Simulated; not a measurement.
# C2H9IN2OZr: a spread of methods and bases

How do the results and run time of C2H9IN2OZr respond when the settings are drawn wide?

Computed with an electronic-structure code, Gaussian basis. Level: the settings change from run to run.

## Step 1: The relaxed structure

The geometry comes from an earlier relaxation with PBE0-D4 in a triple-zeta def2 set; it is a stationary point, not always the lowest conformer. Zr, I take a core potential in def2 sets; no spin-orbit term is included.

SMILES `C[N](C)[Zr]([NH2])([OH])[I]`, 16 atoms, charge 0, spin multiplicity 1.

Atoms are counted from 1 here; the program's logs count them from 0.

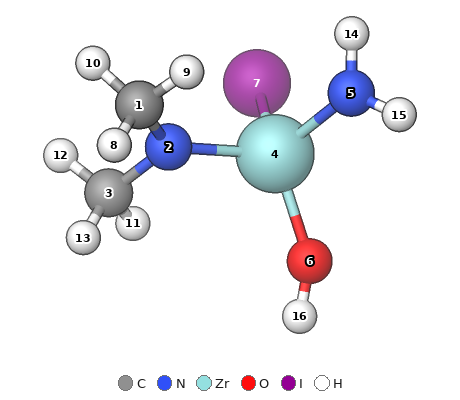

The structure; carbon grey, nitrogen blue, zirconium light teal, oxygen red, iodine purple, hydrogen white; atoms are numbered from 1 in the order of the file.

## Step 2: LC-wPBE/def2-mTZVPP

Options: finite nuclei, high accuracy.

The input, in.yaml:

```yaml
crystal:
  periodic: [false, false, false]
  atoms:
    - {symbol: C, position_ang: [-0.340058, 1.414702, -1.242139]}
    - {symbol: N, position_ang: [-0.518076, 0.291298, -0.360322]}
    - {symbol: C, position_ang: [-1.906614, -0.039399, -0.134798]}
    - {symbol: Zr, position_ang: [0.772212, -0.917219, 0.598972]}
    - {symbol: N, position_ang: [2.635223, -0.205205, 0.273706]}
    - {symbol: O, position_ang: [0.426498, -0.931121, 2.492104]}
    - {symbol: I, position_ang: [0.430358, -3.417422, -0.566812]}
    - {symbol: H, position_ang: [-0.827865, 2.316702, -0.845644]}
    - {symbol: H, position_ang: [0.721016, 1.635400, -1.368467]}
    - {symbol: H, position_ang: [-0.771553, 1.217062, -2.233539]}
    - {symbol: H, position_ang: [-2.004220, -0.907335, 0.531196]}
    - {symbol: H, position_ang: [-2.414947, -0.306640, -1.071055]}
    - {symbol: H, position_ang: [-2.454353, 0.792872, 0.328993]}
    - {symbol: H, position_ang: [3.113434, -0.262339, -0.616895]}
    - {symbol: H, position_ang: [3.287510, 0.125887, 0.971380]}
    - {symbol: H, position_ang: [-0.148575, -0.807263, 3.243321]}
basis:
  gaussian: {orbitals: def2-mTZVPP, nuclear_model: gaussian}
hamiltonian: {xc: {name: LC-wPBE}}
accuracy: high
```

Command:

```bash
dft run in.yaml --threads 4 --pin off --events-out ev --progress --plain --max-ram 66560MiB --backend cpu
```

The program printed:

```text
Functional definition: LC-wPBE
  name "LC-wPBE"
  cite "Vydrov & Scuseria, J. Chem. Phys. 125, 234109 (2006) doi:10.1063/1.2409292"
  cite "Heyd & Scuseria, J. Chem. Phys. 120, 7274 (2004) doi:10.1063/1.1668634"
  cite "Ernzerhof & Perdew, J. Chem. Phys. 109, 3313 (1998) doi:10.1063/1.476928"
  cite "Perdew, Burke & Ernzerhof, Phys. Rev. Lett. 77, 3865 (1996) doi:10.1103/PhysRevLett.77.3865"
  parent pbe
  parameter omega = 0.4/bohr
  exchange = pbe_x_sr(omega) + exact_x_lr(omega)
  correlation = pbe_c
4761 factors; integrals over basis functions are off by at most 6.6e-8 eV
1118 factors; integrals over basis functions are off by at most 2.5e-9 eV
mean field evaluation 1: about -16618.3368 eV, gradient 8.7e1 eV
mean field evaluation 2: about -16609.9358 eV, gradient 1.1e2 eV
mean field evaluation 4: about -16631.8447 eV, gradient 3.6e0 eV
mean field evaluation 8: about -16631.8769 eV, gradient 1.5e-1 eV
mean field evaluation 16: about -16631.8769 eV, gradient 3.1e-4 eV
mean field -16631.87694859 eV, -611.2102043698 hartree, gradient 5.9e-8 eV, S^2 0.000000; 0 other end points of the search recorded, 0 dependent functions left out
reference -16631.87694860 eV, -611.2102043698 hartree; 40, 40 occupied and 184, 184 virtual orbitals, 4761 factors
Total energy: -16631.87694860 eV, -611.2102043698 hartree
```

Wall time 29 s (4 threads, shared host); peak memory 1.9 GiB.

## Step 3: B2PLYP/def2-TZVPP

This run has unrestricted orbitals, high accuracy.

Edit in.yaml of step 2 so:

```diff
@@ -20,4 +20,6 @@
 basis:
-  gaussian: {orbitals: def2-mTZVPP, nuclear_model: gaussian}
-hamiltonian: {xc: {name: LC-wPBE}}
+  gaussian: {orbitals: def2-TZVPP}
+magnetization: {spin_polarized: true, initial_magnetization: 0}
+hamiltonian: {xc: {name: B2PLYP}}
 accuracy: high
+output: {forces: true}
```

Command:

```bash
dft run in.yaml --threads 4 --pin off --events-out ev --progress --plain --max-ram 66560MiB --backend cuda --devices 0, --max-vram 37GiB
```

The program printed, cut to the lines that bear on the results:

```text
Functional definition: B2PLYP
  name "B2PLYP"
  cite "Grimme, J. Chem. Phys. 124, 034108 (2006) doi:10.1063/1.2148954"
  cite "Becke, Phys. Rev. A 38, 3098 (1988) doi:10.1103/PhysRevA.38.3098"
  cite "Lee, Yang & Parr, Phys. Rev. B 37, 785 (1988) doi:10.1103/PhysRevB.37.785"
[...]
7060 factors; integrals over basis functions are off by at most 2.4e-7 eV
[...]
mean field -16609.35622867 eV, -610.3825831778 hartree, gradient 6.4e-8 eV, S^2 0.000000; 0 other end points of the search recorded, 0 dependent functions left out
9 core orbitals not correlated: weight in the atoms' cores, before any rotation towards them, 1.000 or more for the frozen orbitals, at most 0.000 for the correlated occupied ones
reference -16609.35626597 eV, -610.3825845485 hartree; 31, 31 occupied and 347, 347 virtual orbitals, 7060 factors
second order -61.37703914 eV of doubles, -0.00000000 eV of singles
[...]
Atom 6 at     0.430358    -3.417422    -0.566812 Å, force    -0.003256    -0.115559    -0.044043 eV/Å
Atom 7 at    -0.827865     2.316702    -0.845644 Å, force     0.040899    -0.084764    -0.038656 eV/Å
Atom 8 at     0.721016     1.635400    -1.368467 Å, force    -0.108804    -0.020591     0.007369 eV/Å
Atom 9 at    -0.771553     1.217062    -2.233539 Å, force     0.036879     0.018678     0.095532 eV/Å
Atom 10 at    -2.004220    -0.907335     0.531196 Å, force     0.012446     0.093296    -0.065976 eV/Å
Atom 11 at    -2.414947    -0.306640    -1.071055 Å, force     0.050288     0.033685     0.081188 eV/Å
Atom 12 at    -2.454353     0.792872     0.328993 Å, force     0.054589    -0.072787    -0.049570 eV/Å
Atom 13 at     3.113434    -0.262339    -0.616895 Å, force     0.021664     0.012280     0.004792 eV/Å
Atom 14 at     3.287510     0.125887     0.971380 Å, force     0.026476     0.011302    -0.014993 eV/Å
Atom 15 at    -0.148575    -0.807263     3.243321 Å, force    -0.026862     0.008906     0.052882 eV/Å
Dipole moment:    -0.075566     0.787197     0.233790 e Å
```

Wall time 38 s (1 × H100 (card shared with other runs) with 4 threads, shared host); peak host memory 7.3 GiB.

Largest force 0.451 eV/Å, dipole 3.96 D, ⟨S²⟩ 0.000.

## Step 4: PBE0/def2-TZVPD

Set apart from the defaults: multiplicity 3, coordinates scaled by 1.12, high accuracy.

The input, in.yaml:

```yaml
crystal:
  periodic: [false, false, false]
  atoms:
    - {symbol: C, position_ang: [-0.380866, 1.584467, -1.391196]}
    - {symbol: N, position_ang: [-0.580245, 0.326253, -0.403560]}
    - {symbol: C, position_ang: [-2.135407, -0.044127, -0.150974]}
    - {symbol: Zr, position_ang: [0.864877, -1.027285, 0.670849]}
    - {symbol: N, position_ang: [2.951449, -0.229829, 0.306550]}
    - {symbol: O, position_ang: [0.477678, -1.042856, 2.791156]}
    - {symbol: I, position_ang: [0.482001, -3.827513, -0.634830]}
    - {symbol: H, position_ang: [-0.927208, 2.594706, -0.947122]}
    - {symbol: H, position_ang: [0.807538, 1.831648, -1.532683]}
    - {symbol: H, position_ang: [-0.864139, 1.363110, -2.501564]}
    - {symbol: H, position_ang: [-2.244726, -1.016216, 0.594940]}
    - {symbol: H, position_ang: [-2.704741, -0.343436, -1.199582]}
    - {symbol: H, position_ang: [-2.748875, 0.888016, 0.368472]}
    - {symbol: H, position_ang: [3.487046, -0.293820, -0.690922]}
    - {symbol: H, position_ang: [3.682011, 0.140994, 1.087945]}
    - {symbol: H, position_ang: [-0.166404, -0.904134, 3.632519]}
basis:
  gaussian: {orbitals: def2-TZVPD}
magnetization: {spin_polarized: true, initial_magnetization: 2}
hamiltonian: {xc: {name: PBE0}}
accuracy: high
output: {forces: true}
```

The command is unchanged.

The program printed, cut to the lines that bear on the results:

```text
Functional definition: PBE0
  name "PBE0"
  cite "Adamo & Barone, J. Chem. Phys. 110, 6158 (1999) doi:10.1063/1.478522"
  cite "Perdew, Burke & Ernzerhof, Phys. Rev. Lett. 77, 3865 (1996) doi:10.1103/PhysRevLett.77.3865"
  parent pbe
[...]
6432 factors; integrals over basis functions are off by at most 4.4e-8 eV
[...]
mean field -16622.35418570 eV, -610.8602492881 hartree, gradient 8.8e-8 eV, S^2 2.011837; 9 other end points of the search recorded, 0 dependent functions left out
[...]
reference -16622.35419211 eV, -610.8602495238 hartree; 41, 39 occupied and 327, 329 virtual orbitals, 6432 factors
Total energy: -16622.35419211 eV, -610.8602495238 hartree
Atom 0 at    -0.380866     1.584467    -1.391196 Å, force     0.005595     0.226137    -0.072741 eV/Å
Atom 1 at    -0.580245     0.326253    -0.403560 Å, force    -3.579679     2.325647    -2.020700 eV/Å
[...]
Atom 6 at     0.482001    -3.827513    -0.634830 Å, force     0.032710     1.328852     0.453012 eV/Å
Atom 7 at    -0.927208     2.594706    -0.947122 Å, force     1.290971    -2.781447    -0.965297 eV/Å
Atom 8 at     0.807538     1.831648    -1.532683 Å, force    -3.081615    -0.915092     0.590550 eV/Å
Atom 9 at    -0.864139     1.363110    -2.501564 Å, force     1.141326     0.329007     3.012179 eV/Å
Atom 10 at    -2.244726    -1.016216     0.594940 Å, force     0.647078     2.564491    -1.962201 eV/Å
Atom 11 at    -2.704741    -0.343436    -1.199582 Å, force     1.687563     0.890905     2.584887 eV/Å
Atom 12 at    -2.748875     0.888016     0.368472 Å, force     1.837074    -2.247172    -1.427694 eV/Å
Atom 13 at     3.487046    -0.293820    -0.690922 Å, force    -1.546415     0.309356     3.354399 eV/Å
Atom 14 at     3.682011     0.140994     1.087945 Å, force    -2.366867    -1.297627    -2.674961 eV/Å
Atom 15 at    -0.166404    -0.904134     3.632519 Å, force     2.424954    -0.624359    -3.554390 eV/Å
Dipole moment:    -0.915748     1.639878    -0.293655 e Å
```

It took 34 s on 1 × H100 (card shared with other runs) with 4 threads, shared host; peak host memory 1.7 GiB.

Largest force 4.723 eV/Å, dipole 9.13 D, ⟨S²⟩ 2.012.

## Step 5: B2GP-PLYP/ANO-RCC-VTZP

Options: relativity set to scalar.

The input, in.yaml:

```yaml
crystal:
  periodic: [false, false, false]
  atoms:
    - {symbol: C, position_ang: [-0.340058, 1.414702, -1.242139]}
    - {symbol: N, position_ang: [-0.518076, 0.291298, -0.360322]}
    - {symbol: C, position_ang: [-1.906614, -0.039399, -0.134798]}
    - {symbol: Zr, position_ang: [0.772212, -0.917219, 0.598972]}
    - {symbol: N, position_ang: [2.635223, -0.205205, 0.273706]}
    - {symbol: O, position_ang: [0.426498, -0.931121, 2.492104]}
    - {symbol: I, position_ang: [0.430358, -3.417422, -0.566812]}
    - {symbol: H, position_ang: [-0.827865, 2.316702, -0.845644]}
    - {symbol: H, position_ang: [0.721016, 1.635400, -1.368467]}
    - {symbol: H, position_ang: [-0.771553, 1.217062, -2.233539]}
    - {symbol: H, position_ang: [-2.004220, -0.907335, 0.531196]}
    - {symbol: H, position_ang: [-2.414947, -0.306640, -1.071055]}
    - {symbol: H, position_ang: [-2.454353, 0.792872, 0.328993]}
    - {symbol: H, position_ang: [3.113434, -0.262339, -0.616895]}
    - {symbol: H, position_ang: [3.287510, 0.125887, 0.971380]}
    - {symbol: H, position_ang: [-0.148575, -0.807263, 3.243321]}
basis:
  gaussian: {orbitals: ANO-RCC-VTZP}
hamiltonian: {xc: {name: B2GP-PLYP}, pseudopotentials: {relativity: scalar}}
```

Same command.

The program printed, cut to the lines that bear on the results:

```text
Functional definition: B2GP-PLYP
  name "B2GP-PLYP"
  cite "Karton, Tarnopolsky, Lamère, Schatz & Martin, J. Phys. Chem. A 112, 12868 (2008) doi:10.1021/jp801805p"
  cite "Becke, Phys. Rev. A 38, 3098 (1988) doi:10.1103/PhysRevA.38.3098"
  cite "Lee, Yang & Parr, Phys. Rev. B 37, 785 (1988) doi:10.1103/PhysRevB.37.785"
[...]
2686 factors; integrals over basis functions are off by at most 1.1e-3 eV
[...]
mean field -298734.65311844 eV, -10978.2960124821 hartree, gradient 2.9e-6 eV, S^2 0.000000; 0 other end points of the search recorded, 0 dependent functions left out
37 core orbitals not correlated: weight in the atoms' cores, before any rotation towards them, 1.000 or more for the frozen orbitals, at most 0.000 for the correlated occupied ones
reference -298734.65330100 eV, -10978.2960191910 hartree; 31, 31 occupied and 344, 344 virtual orbitals, 2686 factors
second order -63.44919383 eV of doubles, -0.00000000 eV of singles
Total energy: -298757.49501078 eV, -10979.1354365428 hartree
Relativity: scalar
```

Wall time 22 s (1 × H100 (card shared with other runs) with 4 threads, shared host); peak host memory 2.8 GiB.

## Step 6: wPBEh/def2-mTZVPP

Set apart from the defaults: multiplicity 3, finite nuclei.

Edit in.yaml of step 5 so:

```diff
@@ -20,3 +20,5 @@
 basis:
-  gaussian: {orbitals: ANO-RCC-VTZP}
-hamiltonian: {xc: {name: B2GP-PLYP}, pseudopotentials: {relativity: scalar}}
+  gaussian: {orbitals: def2-mTZVPP, nuclear_model: gaussian}
+magnetization: {spin_polarized: true, initial_magnetization: 2}
+hamiltonian: {xc: {name: wPBEh}}
+output: {forces: true}
```

Command:

```bash
dft run in.yaml --threads 4 --pin off --events-out ev --progress --plain --max-ram 66560MiB --backend cpu
```

The program printed, cut to the lines that bear on the results:

```text
Functional definition: wPBEh
  name "wPBEh"
  cite "Heyd, Scuseria & Ernzerhof, J. Chem. Phys. 118, 8207 (2003) doi:10.1063/1.1564060"
  cite "Krukau, Vydrov, Izmaylov & Scuseria, J. Chem. Phys. 125, 224106 (2006) doi:10.1063/1.2404663"
  cite "Heyd & Scuseria, J. Chem. Phys. 120, 7274 (2004) doi:10.1063/1.1668634"
  cite "Ernzerhof & Perdew, J. Chem. Phys. 109, 3313 (1998) doi:10.1063/1.476928"
  cite "Perdew, Burke & Ernzerhof, Phys. Rev. Lett. 77, 3865 (1996) doi:10.1103/PhysRevLett.77.3865"
  parent pbe
[...]
2157 factors; integrals over basis functions are off by at most 1.1e-3 eV
147 factors; integrals over basis functions are off by at most 3.7e-7 eV
[...]
mean field -16623.27664240 eV, -610.8941489465 hartree, gradient 1.3e-5 eV, S^2 2.007989; 10 other end points of the search recorded, 0 dependent functions left out
[...]
Atom 6 at     0.430358    -3.417422    -0.566812 Å, force    -0.238361    -0.529770    -0.479300 eV/Å
Atom 7 at    -0.827865     2.316702    -0.845644 Å, force    -0.120991    -0.044141     0.028086 eV/Å
Atom 8 at     0.721016     1.635400    -1.368467 Å, force     0.003846    -0.082785     0.077654 eV/Å
Atom 9 at    -0.771553     1.217062    -2.233539 Å, force    -0.108016    -0.081219     0.069599 eV/Å
Atom 10 at    -2.004220    -0.907335     0.531196 Å, force     0.134406     0.108620    -0.085348 eV/Å
Atom 11 at    -2.414947    -0.306640    -1.071055 Å, force     0.050671     0.111275    -0.080923 eV/Å
Atom 12 at    -2.454353     0.792872     0.328993 Å, force     0.115323     0.119938    -0.121064 eV/Å
Atom 13 at     3.113434    -0.262339    -0.616895 Å, force     0.220276     0.155117    -0.020641 eV/Å
Atom 14 at     3.287510     0.125887     0.971380 Å, force     0.055242    -0.056813     0.032191 eV/Å
Atom 15 at    -0.148575    -0.807263     3.243321 Å, force    -0.058966    -0.164350     0.002448 eV/Å
Dipole moment:    -0.736415     1.350414    -0.166266 e Å
```

Wall time 74 s (4 threads, shared host); peak memory 1.5 GiB.

Largest force 5.679 eV/Å, dipole 7.43 D, ⟨S²⟩ 2.008.

(Continued in part 2 of 2.)

Hardware used for the timed runs behind this: 4 threads (processor not recorded), plus one NVIDIA H100 GPU for 3 of the runs. Some GPUs were shared with other jobs. The program was a development build.
